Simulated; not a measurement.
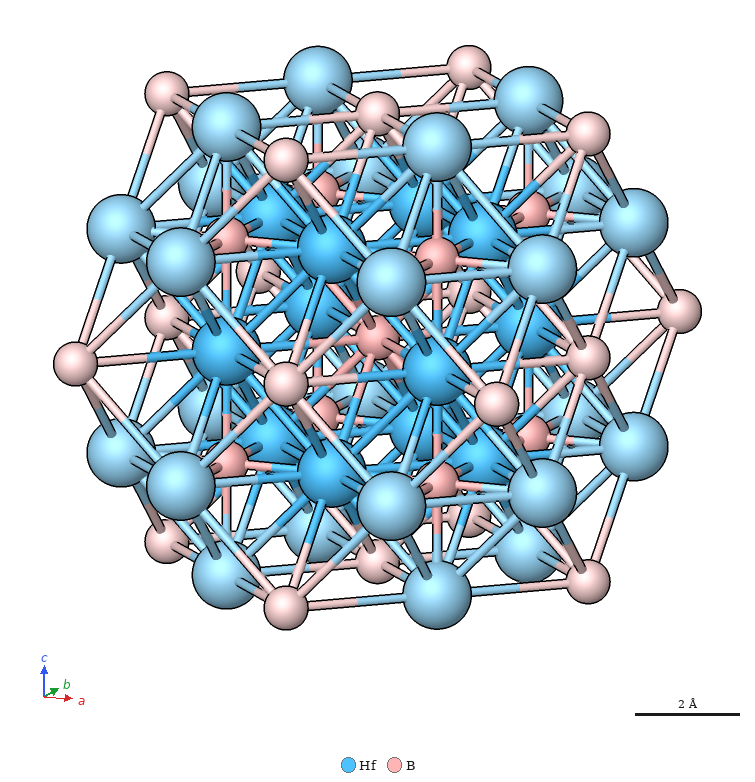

**Figure 1.** The structure as given in the input (ball-and-stick view of the cell of the calculation, seen slightly off an axis; neighbours outside the cell are drawn fainter). Near neighbours in the crystal (not all of them lie inside the picture): Hf has 6 B at 2.22 to 3.13 Å and 8 Hf at 3.13 Å; B has 12 Hf at 3.13 Å; B has 6 Hf at 2.22 Å.

# Hf3B2: single-point calculation

- system: Hf3B2 (Pm-3m, 5 atoms in the cell)
- method: DFT, PBE, plane waves, PAW, no spin polarisation

The structure was made by a generator, so it may or may not be a known phase.

**The input**
```yaml
crystal:
  lattice:
    - [4.4327567879, 0.0, 0.0]
    - [0.0, 4.4327567879, 0.0]
    - [0.0, 0.0, 4.4327567879]
  atoms:
    - { symbol: Hf, position: [0.0, 0.5, 0.0] }
    - { symbol: Hf, position: [0.0, 0.0, 0.5] }
    - { symbol: Hf, position: [0.5, 0.0, 0.0] }
    - { symbol: B, position: [0.5, 0.5, 0.5] }
    - { symbol: B, position: [0.0, 0.0, 0.0] }
basis:
  ecutwfc: 420
  xc_grid: 2
kpoints:
  mp_grid: { grid: [12, 12, 12] }
hamiltonian:
  xc: pbe
scf:
  occupations: { method: gaussian, width: 0.1 }
output:
  forces: true
  eigenvalues: true
  stress: true
```

Machine: 1 thread of Intel Xeon (Granite Rapids), 64 GiB of memory available, shared host.

Launched with:
```bash
dft run input.yaml --threads 1 --pin off --max-ram 2560MiB --backend cpu --events-out ev --progress --plain --runs-dir out
```

**The program's output**
```
Engine: dft, x86_64-unknown-linux-gnu
Pseudopotentials: kind: paw
Pseudopotential: Hf, paw, valence charge 26, recommended cutoff 420 eV (normal), Hf.paw
Pseudopotential: B, paw, valence charge 3, recommended cutoff 420 eV (normal), B.paw
Functional definition: PBE
  parameter kappa = 0.804
  parameter beta = 0.06672455060314922
  exchange = pbe_x(kappa = kappa, mu = beta*pi^2/3)
  correlation = pbe_c(beta = beta)
Crystal: 5 atoms, lattice volume = 87.101 Å³
Basis set: ecut = 420 eV, 1743 PW (Γ), exchange–correlation on 60×60×60 points (8 copies of the dense FFT grid, shifted against one another)
Bands: 51, of which v1, the nominal top of the filled ones, is band 42 counted from 1 (41 counted from 0)
Symmetry: 48 space group operations
Space group: Pm-3m (ITA 221), of the structure as read, at distance tolerance 4.4e-5 Å
k-points: 84 of 1728
Non-local potential: Hf, projectors of the file, l = 0: 3, l = 1: 2, l = 2: 2, l = 3: 3
Non-local potential: B, projectors of the file, l = 0: 2, l = 1: 2, l = 2: 1
PAW form: soft (Blöchl's): semilocal exchange-correlation on the pseudo side does not see the compensation charge
PAW one-centre angular grid: Hf, 590 points (default); XC on 64 Gauss nodes
PAW one-centre angular grid: B, 110 points (default); XC on 64 Gauss nodes
Initial density: superposition of atomic densities (neutral atoms: chi_scale 0, normalization atom), corrected by the library's trained network
Initial wavefunctions: pseudopotential atomic-orbital guess
Functional: x = pbe(κ = 0.804, μ = 0.2195149727645171), c = pbe(β = 0.06672455060314922)
SCF iter   1: F=—  HF=-47474.482702 eV  |F-HF|=—  |Δ(HF+E_count)|=         —  Δρ=7.24e-3  dr2=1.61e-1  ethr=1.77e-3  ⟨swp⟩=5.2  Hψ=12791  notcnv=0  defer=5
preconditioner: auto → Kerker (q_TF=auto, 2.712 Å⁻¹)  [metal: Δε(μ)=0.037 eV  Ē_g=16.601 eV  σ=0.100 eV  W_gap=0.20  n_scr=26 (ndim 8)  ℏωp=35.1 eV  f_vac=0.000  D(μ)=2.38/eV (n_scr^D=18)]
SCF iter   2: F=—  HF=-47474.458068 eV  |F-HF|=—  |Δ(HF+E_count)|=   2.46e-2  Δρ=4.04e-3  dr2=5.10e-2  ethr=1.91e-4  ⟨swp⟩=1.4  Hψ=5029  notcnv=0  defer=6
SCF iter   3: F=—  HF=-47474.445972 eV  |F-HF|=—  |Δ(HF+E_count)|=   1.21e-2  Δρ=1.27e-3  dr2=2.83e-3  ethr=6.07e-5  ⟨swp⟩=2.0  Hψ=4780  notcnv=0  defer=6
SCF iter   4: F=—  HF=-47474.445922 eV  |F-HF|=—  |Δ(HF+E_count)|=   5.05e-5  Δρ=6.74e-4  dr2=4.67e-4  ethr=3.37e-6  ⟨swp⟩=2.0  Hψ=6957  notcnv=0  defer=6
SCF iter   5: F=—  HF=-47474.444931 eV  |F-HF|=—  |Δ(HF+E_count)|=   9.91e-4  Δρ=2.33e-4  dr2=3.71e-5  ethr=5.56e-7  ⟨swp⟩=2.1  Hψ=7670  notcnv=0  defer=6
SCF iter   6: F=—  HF=-47474.445001 eV  |F-HF|=—  |Δ(HF+E_count)|=   7.02e-5  Δρ=6.07e-5  dr2=2.84e-6  ethr=4.41e-8  ⟨swp⟩=2.0  Hψ=7623  notcnv=0  defer=7
SCF iter   7: F=—  HF=-47474.445000 eV  |F-HF|=—  |Δ(HF+E_count)|=   1.18e-6  Δρ=1.38e-5  dr2=1.34e-7  ethr=3.38e-9  ⟨swp⟩=2.0  Hψ=7581  notcnv=0  defer=7
SCF iter   8: F=-47474.445000 eV  HF=-47474.445000 eV  |F-HF|=1.85e-8  |Δ(HF+E_count)|=   1.99e-8  Δρ=3.46e-6  dr2=1.01e-8  ethr=1.19e-10  ⟨swp⟩=8.7  Hψ=17330  notcnv=0
SCF 1 converged in 8 iterations: F = -47474.445000 eV  dr2 = 1.01e-8
  greatest PAW one-centre occupation: 0.998 electrons in one spin orbital (limit 2), on the Hf atom at site 2 (counted from 0), in its partial waves of l = 0
SCF converged after 8 iterations
Free energy (F): -47474.445000 eV
Harris-Foulkes:  -47474.445000 eV  (|F-HF|=1.85e-8)
Internal energy: -47474.432449 eV  (E = F + TS)
E sigma→0 (E₀):  -47474.438724 eV
Entropy (-TS):   -0.012551 eV (-2.510 meV/atom)
Fermi energy:    16.618607 eV
--- Per-component energies (eV) ---
  E_band       = -85.056997
  E_kinetic    = 1361.029546
  E_local      = -17711.007635  (includes V_loc(G=0)·N_el)
  E_nonlocal   = -3707.948430
  E_hartree    = 8291.142517
  E_xc         = -961.598209
  E_vxc        = -871.225050  (∫ρ·V_xc dr)
  E_paw        = -20940.458219  (= ΣΔE_a)
  E_vpaw       = 4261.807626  (= ΣTr[D̂ρ^β])
  E_aug_tail   = -0.000009  (compensation charges beyond the density's cutoff)
  E_ewald      = -13805.592010
  E_smearing   = -0.012551  (= −TS)
  E_closure    = -0.000000  (closes the sum)
  Σ components = -47474.445000   (vs F -47474.445000, Δ=0.00e0)
--- Forces (eV/Å), atoms counted from 1 ---
  atom   1  Hf     0.00000000     0.00000000    -0.00000000
  atom   2  Hf     0.00000000    -0.00000000     0.00000000
  atom   3  Hf     0.00000000    -0.00000000    -0.00000000
  atom   4  B      0.00000000     0.00000000     0.00000000
  atom   5  B     -0.00000000     0.00000000     0.00000000
  max |Σ_I F_I| component: 1.09e-28 eV/Å
--- Stress (GPa, compression-positive) ---
       -0.012899       0.000000       0.000000
       -0.000000      -0.012899       0.000000
        0.000000       0.000000      -0.012899
  P = ⅓ Tr σ = -0.0129 GPa (-0.129 kbar)
--- Band table (eV; the first three rows and the last of 84) ---
  k-point 0: bands = ["-45.3329", "-45.2601", "-45.2601", "-14.3322", "-14.3322", "-14.3322", "-13.9885", "-13.9885", "-13.9885", "-13.6922", "-13.6922", "-13.6922", "4.6641", "4.6641", "4.6641", "4.6834", "4.6834", "4.6834", "4.7207", "4.7535", "4.7535", "4.7535", "4.7634", "4.7634", "4.7634", "4.7839", "4.7839", "4.8098", "4.8098", "4.8098", "4.8220", "4.8220", "4.8220", "6.8804", "9.6313", "14.7372", "14.7372", "14.9409", "14.9409", "14.9409", "15.9271", "15.9271", "15.9271", "18.2645", "18.3420", "18.3420", "18.3420", "19.5153", "19.5153", "19.5153", "20.8217"]
  k-point 1: bands = ["-45.3318", "-45.2612", "-45.2601", "-14.3262", "-14.3262", "-14.3230", "-13.9903", "-13.9903", "-13.9892", "-13.7037", "-13.6968", "-13.6968", "4.6640", "4.6646", "4.6646", "4.6832", "4.6832", "4.6836", "4.7216", "4.7534", "4.7534", "4.7534", "4.7635", "4.7642", "4.7642", "4.7828", "4.7839", "4.8077", "4.8097", "4.8097", "4.8212", "4.8212", "4.8214", "6.9503", "9.6729", "14.5245", "14.8161", "14.9342", "14.9342", "14.9663", "15.8746", "15.8746", "15.9679", "17.6561", "18.3686", "18.3686", "18.7138", "19.4416", "19.6414", "19.6414", "20.8288"]
  k-point 2: bands = ["-45.3286", "-45.2645", "-45.2601", "-14.3090", "-14.3090", "-14.2961", "-13.9960", "-13.9960", "-13.9911", "-13.7368", "-13.7095", "-13.7095", "4.6637", "4.6659", "4.6659", "4.6827", "4.6827", "4.6840", "4.7241", "4.7532", "4.7532", "4.7532", "4.7638", "4.7666", "4.7666", "4.7798", "4.7838", "4.8019", "4.8092", "4.8092", "4.8192", "4.8192", "4.8197", "7.1537", "9.7885", "14.0176", "14.9183", "14.9183", "15.0386", "15.0480", "15.7391", "15.7391", "15.9693", "16.8801", "18.4466", "18.4466", "19.1242", "19.2420", "19.9845", "19.9845", "20.8449"]
  k-point 83: bands = ["-45.2843", "-45.2843", "-45.2843", "-14.5450", "-14.2999", "-14.2999", "-14.2999", "-13.7917", "-13.7917", "-13.7917", "-13.6275", "-13.6275", "4.6621", "4.6621", "4.6621", "4.6882", "4.6882", "4.6882", "4.7148", "4.7304", "4.7304", "4.7484", "4.7484", "4.7484", "4.7782", "4.7782", "4.7782", "4.8076", "4.8281", "4.8281", "4.8381", "4.8381", "4.8381", "10.4283", "11.4161", "11.4161", "11.4161", "12.0074", "15.1959", "15.1959", "15.1959", "17.4406", "17.4406", "17.4406", "17.6251", "17.6251", "17.6251", "19.2802", "20.4238", "20.4238", "22.7810"]
```

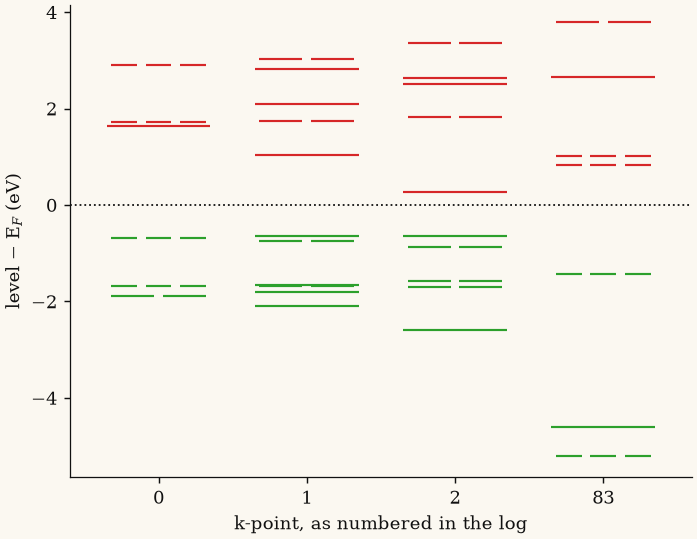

**Figure 2.** Kohn–Sham levels near the Fermi level (dotted) at the few k-points that the log prints; levels within 0.02 eV of each other stand side by side. The system is metallic on the full mesh.

**Results in brief**

```json
{"quantity": "outcome", "value": "converged"}
{"quantity": "space group (tolerance 0.01 Å)", "value": "Pm-3m (221)"}
{"quantity": "electrons treated", "value": "84"}
{"quantity": "free energy", "value": "−47474.4450 eV"}
{"quantity": "Fermi energy", "value": "16.619 eV"}
{"quantity": "gap on the k-point mesh", "value": "none (metallic)"}
{"quantity": "pressure", "value": "−0.01 GPa"}
{"quantity": "largest force (length of the vector)", "value": "under 0.001 eV/Å"}
{"quantity": "wall time", "value": "9.1 s"}
{"quantity": "peak memory", "value": "0.56 GiB"}
```

Settings chosen away from the usual ones: kpoints.mp_grid.grid set to [12, 12, 12] (from [8, 8, 8]); basis.xc_grid set to 2. Spin–orbit coupling is left out, which matters for Hf.
